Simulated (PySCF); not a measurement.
Geometry relaxation, with input and output: CH3O (charge −1) (part 1 of 2)

System: CH3O, charge −1, SMILES C[O-].
Method: B3LYP/def2-TZVPD, RKS, dispersion D3(BJ) (PySCF 2.14.0).

The geometry: force field. Figures and captions count atoms from 1; the log counts them from 0 in places.

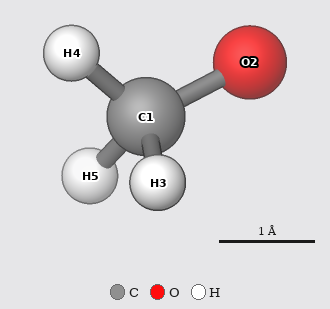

The input geometry (ball-and-stick view, seen at a tilt; atoms are numbered from 1 in the order of the input). Bond lengths as drawn: C–H 1.10 Å and C–O 1.32 Å.

Input file (job.py)
```python
from pyscf import gto, dft
from pyscf.geomopt.geometric_solver import kernel as optimise

mol = gto.M(
    atom='''
C    0.037630  -0.006290  -0.004150
O    1.336420  -0.223270  -0.147460
H   -0.383580  -0.111640   1.010080
H   -0.341480   0.992400  -0.280010
H   -0.649000  -0.651200  -0.578460
''',
    spin=0,
    basis='def2-tzvpd',
    charge=-1,
    max_memory=7440,
    verbose=4,
)

calc0 = dft.RKS(mol, xc='b3lyp')
calc0.conv_tol = 1e-09
calc0.grids.level = 4
calc0.disp = 'd3bj'
converged, mol_eq = optimise(calc0, maxsteps=100)
print('converged:', converged)
print(mol_eq.tostring())

calc0.reset(mol_eq)
mol = mol_eq
calc0.kernel()
energy = calc0.e_tot
print(f'total energy: {energy:.8f} hartree')
```

Run as:
```bash
OMP_NUM_THREADS=4 python job.py
```

Output
```
PySCF version 2.14.0

[INPUT] num. atoms = 5
[INPUT] num. electrons = 18
[INPUT] charge = -1
[INPUT] spin (= nelec alpha-beta = 2S) = 0
[INPUT] symmetry False subgroup None
[INPUT] Mole.unit = angstrom
[INPUT] Symbol           X                Y                Z      unit          X                Y                Z       unit  Magmom
[INPUT]  1 C      0.037630000000  -0.006290000000  -0.004150000000 AA    0.071110394067  -0.011886377324  -0.007842363417 Bohr   0.0
[INPUT]  2 O      1.336420000000  -0.223270000000  -0.147460000000 AA    2.525467787391  -0.421919151832  -0.278659014328 Bohr   0.0
[INPUT]  3 H     -0.383580000000  -0.111640000000   1.010080000000 AA   -0.724861146861  -0.210969024546   1.908774563901 Bohr   0.0
[INPUT]  4 H     -0.341480000000   0.992400000000  -0.280010000000 AA   -0.645303677016   1.875364206018  -0.529142212139 Bohr   0.0
[INPUT]  5 H     -0.649000000000  -0.651200000000  -0.578460000000 AA   -1.226432254843  -1.230589652317  -1.093130974016 Bohr   0.0

nuclear repulsion = 34.8617107888232
number of shells = 42
number of NR pGTOs = 140
number of NR cGTOs = 104
basis = def2-tzvpd
ecp = {}
Create scanner for <class 'pyscf.grad.rks.Gradients'>
Create scanner for <class 'pyscf.dft.rks.RKS'>

#|     Arguments passed to driver run_optimizer():      |#
customengine              <pyscf.geomopt.geometric_solver.PySCFEngine object>
maxiter                   100
----------------------------------------------------------
Custom engine selected.
Bonds will be generated from interatomic distances less than 1.20 times sum of covalent radii
15 internal coordinates being used (instead of 15 Cartesians)
Internal coordinate system (atoms numbered from 1):
Distance 1-2
Distance 1-3
Distance 1-4
Distance 1-5
Angle 2-1-3
Angle 2-1-4
Angle 2-1-5
Angle 3-1-4
Angle 3-1-5
Angle 4-1-5
Translation-X 1-5
Translation-Y 1-5
Translation-Z 1-5
Rotation-A 1-5
Rotation-B 1-5
Rotation-C 1-5
<class 'geometric.internal.Distance'> : 4
<class 'geometric.internal.Angle'> : 6
<class 'geometric.internal.TranslationX'> : 1
<class 'geometric.internal.TranslationY'> : 1
<class 'geometric.internal.TranslationZ'> : 1
<class 'geometric.internal.RotationA'> : 1
<class 'geometric.internal.RotationB'> : 1
<class 'geometric.internal.RotationC'> : 1
> ===== Optimization Info: ====
> Job type: Energy minimization
> Maximum number of optimization cycles: 100
> Initial / maximum trust radius (Angstrom): 0.100 / 0.300
> Convergence Criteria:
> Will converge when all 5 criteria are reached:
>  |Delta-E| < 1.00e-06
>  RMS-Grad  < 3.00e-04
>  Max-Grad  < 4.50e-04
>  RMS-Disp  < 1.20e-03
>  Max-Disp  < 1.80e-03
> === End Optimization Info ===

Geometry optimization cycle 1
Cartesian coordinates (Angstrom)
 Atom        New coordinates             dX        dY        dZ
   C   0.037630  -0.006290  -0.004150    0.000000  0.000000  0.000000
   O   1.336420  -0.223270  -0.147460   -0.000000  0.000000  0.000000
   H  -0.383580  -0.111640   1.010080    0.000000  0.000000  0.000000
   H  -0.341480   0.992400  -0.280010    0.000000  0.000000  0.000000
   H  -0.649000  -0.651200  -0.578460    0.000000  0.000000  0.000000

WARN: Mole.unit (angstrom) is changed to Bohr

New geometry
   1 C      0.037630000000  -0.006290000000  -0.004150000000 AA    0.071110394067  -0.011886377324  -0.007842363417 Bohr
   2 O      1.336420000000  -0.223270000000  -0.147460000000 AA    2.525467787391  -0.421919151832  -0.278659014328 Bohr
   3 H     -0.383580000000  -0.111640000000   1.010080000000 AA   -0.724861146861  -0.210969024546   1.908774563901 Bohr
   4 H     -0.341480000000   0.992400000000  -0.280010000000 AA   -0.645303677016   1.875364206018  -0.529142212139 Bohr
   5 H     -0.649000000000  -0.651200000000  -0.578460000000 AA   -1.226432254843  -1.230589652317  -1.093130974016 Bohr

******** <class 'pyscf.scf.hf.RKS_Scanner'> ********
method = RKS_Scanner
initial guess = minao
damping factor = 0
level_shift factor = 0
DIIS = <class 'pyscf.scf.diis.CDIIS'>
diis_start_cycle = 1
diis_space = 8
diis_damp = 0
SCF conv_tol = 1e-09
SCF conv_tol_grad = None
SCF max_cycles = 50
direct_scf = True
direct_scf_tol = 1e-13
XC library pyscf.dft.libxc version 7.0.0
    S. Lehtola, C. Steigemann, M. J.T. Oliveira, and M. A.L. Marques.,  SoftwareX 7, 1–5 (2018)
XC functionals = b3lyp
    P. J. Stephens, F. J. Devlin, C. F. Chabalowski, and M. J. Frisch.,  J. Phys. Chem. 98, 11623 (1994)
radial grids:
    Treutler-Ahlrichs [JCP 102, 346 (1995); DOI:10.1063/1.469408] (M4) radial grids

becke partition: Becke, JCP 88, 2547 (1988); DOI:10.1063/1.454033
pruning grids: <function nwchem_prune>
grids dens level: 4
symmetrized grids: False
atomic radii adjust function: <function treutler_atomic_radii_adjust>
small_rho_cutoff = 0
Set gradient conv threshold to 3.16228e-05
Initial guess from minao.
tot grids = 103992
Calc dispersion correction with DFTD3.
Parameters: xc=b3lyp, version=d3bj, atm=False
init E= -115.138552762664
  HOMO = -0.330457779254048  LUMO = -0.00721938182977766  gap/eV = 8.79576
cycle= 1 E= -114.932599191122  delta_E= 0.206  |g|= 1.01  |ddm|= 1.51

WARN: HOMO 0.239146119859439 == LUMO 0.239146488826726

cycle= 2 E= -110.169664883667  delta_E= 4.76  |g|= 3.09  |ddm|=  443
  HOMO = -0.0566813649901218  LUMO = 0.149374507110114  gap/eV = 5.60707
cycle= 3 E= -115.111467831928  delta_E= -4.94  |g|= 0.419  |ddm|=  442
  HOMO = 0.0330714783451541  LUMO = 0.160061765348011  gap/eV = 3.45558
cycle= 4 E= -115.157782815473  delta_E= -0.0463  |g|= 0.0947  |ddm|= 0.763
  HOMO = 0.0437745838034235  LUMO = 0.167666127314462  gap/eV = 3.37126
cycle= 5 E= -115.159124245312  delta_E= -0.00134  |g|= 0.0662  |ddm|= 0.542
  HOMO = 0.0381293032328993  LUMO = 0.166368258039594  gap/eV = 3.48956
cycle= 6 E= -115.160184837634  delta_E= -0.00106  |g|= 0.0153  |ddm|= 0.0598
  HOMO = 0.0354183583863871  LUMO = 0.165865214717599  gap/eV = 3.54964
cycle= 7 E= -115.160231688068  delta_E= -4.69e-05  |g|= 0.00206  |ddm|= 0.0189
  HOMO = 0.0349505304040787  LUMO = 0.165730001435382  gap/eV = 3.55869
cycle= 8 E= -115.160232617939  delta_E= -9.3e-07  |g|= 0.000364  |ddm|= 0.00756
  HOMO = 0.0349006724678623  LUMO = 0.16572638117805  gap/eV = 3.55995
cycle= 9 E= -115.160232649312  delta_E= -3.14e-08  |g|= 5.88e-05  |ddm|= 0.000935
  HOMO = 0.0348891131869413  LUMO = 0.165725429854348  gap/eV = 3.56024
cycle= 10 E= -115.160232650189  delta_E= -8.78e-10  |g|= 1.03e-05  |ddm|= 0.000356
  HOMO = 0.034892702375882  LUMO = 0.165725154511065  gap/eV = 3.56013
Extra cycle  E= -115.160232650129  delta_E= 6.07e-11  |g|= 2.15e-05  |ddm|= 8.81e-05
converged SCF energy = -115.160232650129

******** <class 'pyscf.grad.rhf.Gradients_Scanner'> for <class 'pyscf.scf.hf.RKS_Scanner'> ********
unit = Eh/Bohr
grid_response = False
Calc dispersion correction with DFTD3.
Parameters: xc=b3lyp, version=d3bj, atm=False
--------------- RKS_Scanner gradients ---------------
         x                y                z
0 C     0.0017145002    -0.0002891351    -0.0001844747
1 O    -0.0130165024     0.0021732325     0.0014380703
2 H     0.0022684569     0.0031629347    -0.0197528417
3 H     0.0014189400    -0.0190807531     0.0062445777
4 H     0.0076147534     0.0140318616     0.0122568786
----------------------------------------------
cycle 1: E = -115.16023265  dE = -115.16  norm(grad) = 0.0373469
Step    0 : Gradient = 1.670e-02/2.013e-02 (rms/max) Energy = -115.1602326501
Hessian Eigenvalues: 5.00000e-02 5.00000e-02 5.00000e-02 ... 3.33232e-01 3.33243e-01 6.08079e-01

Geometry optimization cycle 2
Cartesian coordinates (Angstrom)
 Atom        New coordinates             dX        dY        dZ
   C   0.026207  -0.004360  -0.002913   -0.011423  0.001930  0.001237
   O   1.336325  -0.223201  -0.147518   -0.000095  0.000069 -0.000058
   H  -0.376523  -0.120341   1.050746    0.007057 -0.008701  0.040666
   H  -0.332682   1.030997  -0.294601    0.008798  0.038597 -0.014591
   H  -0.653345  -0.682996  -0.605830   -0.004345 -0.031796 -0.027370
New geometry
   1 C      0.026207097943  -0.004359826178  -0.002913293031 AA    0.049524237632  -0.008238877427  -0.005505325948 Bohr
   2 O      1.336324841899  -0.223201247560  -0.147518386839 AA    2.525287964642  -0.421789228551  -0.278769349463 Bohr
   3 H     -0.376523367413  -0.120340996522   1.050746079006 AA   -0.711526043909  -0.227411524984   1.985622315781 Bohr
   4 H     -0.332681794241   1.030996607044  -0.294601209950 AA   -0.628677477743   1.948301222669  -0.556715602771 Bohr
   5 H     -0.653344615090  -0.682996142131  -0.605830143384 AA   -1.234642387480  -1.290675652763  -1.144853049002 Bohr

******** <class 'pyscf.scf.hf.RKS_Scanner'> ********
method = RKS_Scanner
initial guess = minao
damping factor = 0
level_shift factor = 0
DIIS = <class 'pyscf.scf.diis.CDIIS'>
diis_start_cycle = 1
diis_space = 8
diis_damp = 0
SCF conv_tol = 1e-09
SCF conv_tol_grad = None
SCF max_cycles = 50
direct_scf = True
direct_scf_tol = 1e-13
XC library pyscf.dft.libxc version 7.0.0
    S. Lehtola, C. Steigemann, M. J.T. Oliveira, and M. A.L. Marques.,  SoftwareX 7, 1–5 (2018)
XC functionals = b3lyp
    P. J. Stephens, F. J. Devlin, C. F. Chabalowski, and M. J. Frisch.,  J. Phys. Chem. 98, 11623 (1994)
radial grids:
    Treutler-Ahlrichs [JCP 102, 346 (1995); DOI:10.1063/1.469408] (M4) radial grids

becke partition: Becke, JCP 88, 2547 (1988); DOI:10.1063/1.454033
pruning grids: <function nwchem_prune>
grids dens level: 4
symmetrized grids: False
atomic radii adjust function: <function treutler_atomic_radii_adjust>
small_rho_cutoff = 0
Set gradient conv threshold to 3.16228e-05
tot grids = 103992
Calc dispersion correction with DFTD3.
Parameters: xc=b3lyp, version=d3bj, atm=False
init E= -115.150344915659
  HOMO = 0.0232401623992999  LUMO = 0.15497230290886  gap/eV = 3.58461
cycle= 1 E= -115.162081673546  delta_E= -0.0117  |g|= 0.0461  |ddm|= 0.402
  HOMO = 0.0280198818339327  LUMO = 0.167279906396789  gap/eV = 3.78946
cycle= 2 E= -115.161239391837  delta_E= 0.000842  |g|= 0.0858  |ddm|= 0.101
  HOMO = 0.0349906162348437  LUMO = 0.16632497228866  gap/eV = 3.57379
cycle= 3 E= -115.162606884937  delta_E= -0.00137  |g|= 0.0119  |ddm|= 0.11
  HOMO = 0.0327943272698011  LUMO = 0.165689778758512  gap/eV = 3.61627
cycle= 4 E= -115.16263431027  delta_E= -2.74e-05  |g|= 0.00399  |ddm|= 0.0311
  HOMO = 0.0332283230887674  LUMO = 0.16558596339507  gap/eV = 3.60163
cycle= 5 E= -115.162638230258  delta_E= -3.92e-06  |g|= 0.000537  |ddm|= 0.012
  HOMO = 0.0330862061831354  LUMO = 0.165549546031805  gap/eV = 3.60451
cycle= 6 E= -115.16263830802  delta_E= -7.78e-08  |g|= 4.93e-05  |ddm|= 0.00126
  HOMO = 0.0330907006029138  LUMO = 0.165547812286547  gap/eV = 3.60434
cycle= 7 E= -115.162638308924  delta_E= -9.03e-10  |g|= 8.41e-06  |ddm|= 0.000811
  HOMO = 0.0330940692689975  LUMO = 0.165548095639519  gap/eV = 3.60426
Extra cycle  E= -115.162638308889  delta_E= 3.53e-11  |g|= 1.71e-05  |ddm|= 0.000124
converged SCF energy = -115.162638308889

******** <class 'pyscf.grad.rhf.Gradients_Scanner'> for <class 'pyscf.scf.hf.RKS_Scanner'> ********
unit = Eh/Bohr
grid_response = False
Calc dispersion correction with DFTD3.
Parameters: xc=b3lyp, version=d3bj, atm=False
--------------- RKS_Scanner gradients ---------------
         x                y                z
0 C     0.0004610742    -0.0000779124    -0.0000485452
1 O    -0.0010657137     0.0001767120     0.0001188912
2 H     0.0001264593     0.0001549913    -0.0009841582
3 H     0.0000854181    -0.0009508750     0.0003084281
4 H     0.0003928842     0.0006952756     0.0006074985
----------------------------------------------
cycle 2: E = -115.162638309  dE = -0.00240566  norm(grad) = 0.00210336
Step    1 : Displace = 3.309e-02/4.219e-02 (rms/max) Trust = 1.000e-01 (=) Grad = 9.407e-04/1.087e-03 (rms/max) E (change) = -115.1626383089 (-2.406e-03) Quality = 1.031
Hessian Eigenvalues: 5.00000e-02 5.00000e-02 5.00000e-02 ... 3.33231e-01 3.33239e-01 6.04092e-01

Geometry optimization cycle 3
Cartesian coordinates (Angstrom)
 Atom        New coordinates             dX        dY        dZ
   C   0.025588  -0.004236  -0.002872   -0.000619  0.000124  0.000042
   O   1.336686  -0.223205  -0.147626    0.000361 -0.000003 -0.000107
   H  -0.376239  -0.120766   1.052831    0.000284 -0.000425  0.002085
   H  -0.332378   1.033008  -0.295341    0.000304  0.002011 -0.000739
   H  -0.653682  -0.684602  -0.607228   -0.000337 -0.001606 -0.001398
New geometry
   1 C      0.025588323121  -0.004235687493  -0.002871514982 AA    0.048354922686  -0.008004289311  -0.005426376878 Bohr
   2 O      1.336685742712  -0.223204645922  -0.147625604761 AA    2.525969968337  -0.421795650522  -0.278971961971 Bohr
   3 H     -0.376239070999  -0.120766230255   1.052831015959 AA   -0.710988801549  -0.228215100277   1.989562275610 Bohr
   4 H     -0.332377568829   1.033007541861  -0.295340546472 AA   -0.628102575035   1.952101338727  -0.558112746312 Bohr
   5 H     -0.653682078778  -0.684601717022  -0.607228231390 AA   -1.235280101427  -1.293709749579  -1.147495052430 Bohr

******** <class 'pyscf.scf.hf.RKS_Scanner'> ********
method = RKS_Scanner
initial guess = minao
damping factor = 0
level_shift factor = 0
DIIS = <class 'pyscf.scf.diis.CDIIS'>
diis_start_cycle = 1
diis_space = 8
diis_damp = 0
SCF conv_tol = 1e-09
SCF conv_tol_grad = None
SCF max_cycles = 50
direct_scf = True
direct_scf_tol = 1e-13
XC library pyscf.dft.libxc version 7.0.0
    S. Lehtola, C. Steigemann, M. J.T. Oliveira, and M. A.L. Marques.,  SoftwareX 7, 1–5 (2018)
XC functionals = b3lyp
    P. J. Stephens, F. J. Devlin, C. F. Chabalowski, and M. J. Frisch.,  J. Phys. Chem. 98, 11623 (1994)
radial grids:
    Treutler-Ahlrichs [JCP 102, 346 (1995); DOI:10.1063/1.469408] (M4) radial grids
```

The PySCF run behind this (5 atoms in its input) took 19 s of wall time on 4 threads of Arm Neoverse V1. The host was shared with other jobs.
